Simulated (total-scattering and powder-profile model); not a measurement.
# G(r) of NaBS₂O₈ with X-rays and with neutrons

NaBS₂O₈, monoclinic, space group P2/c (No. 13), a = 5.553 Å, b = 7.688 Å, c = 7.886 Å and β = 108.7° (computed by DFT). Both functions were computed from this structure, cut at Q = 18 Å⁻¹.

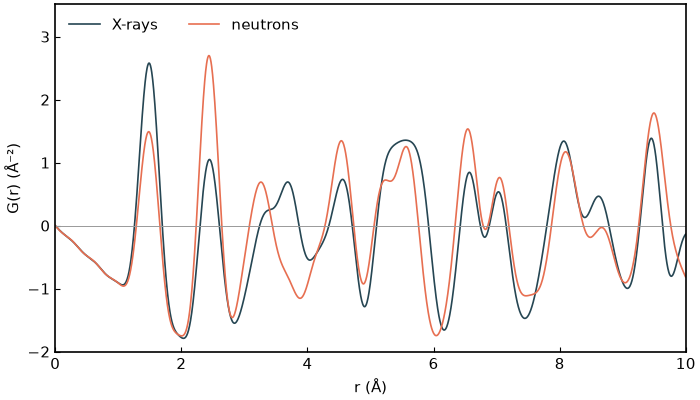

Every pair of atoms contributes at the same distance to both curves, but not with the same weight, since it counts by the product of what both atoms scatter. S–S pairs, nearest at 3.68 Å, have a weight of 2.94 with X-rays and 0.31 with neutrons (1 would be a pair of average scatterers). X-rays weigh atoms by their electrons (S 16, Na 11, O 8 and B 5), neutrons by nuclear scattering lengths (S 2.8 fm, Na 3.6 fm, O 5.8 fm and B 5.3 fm). Whether NaBS₂O₈ takes this structure at room conditions isn't tested here.
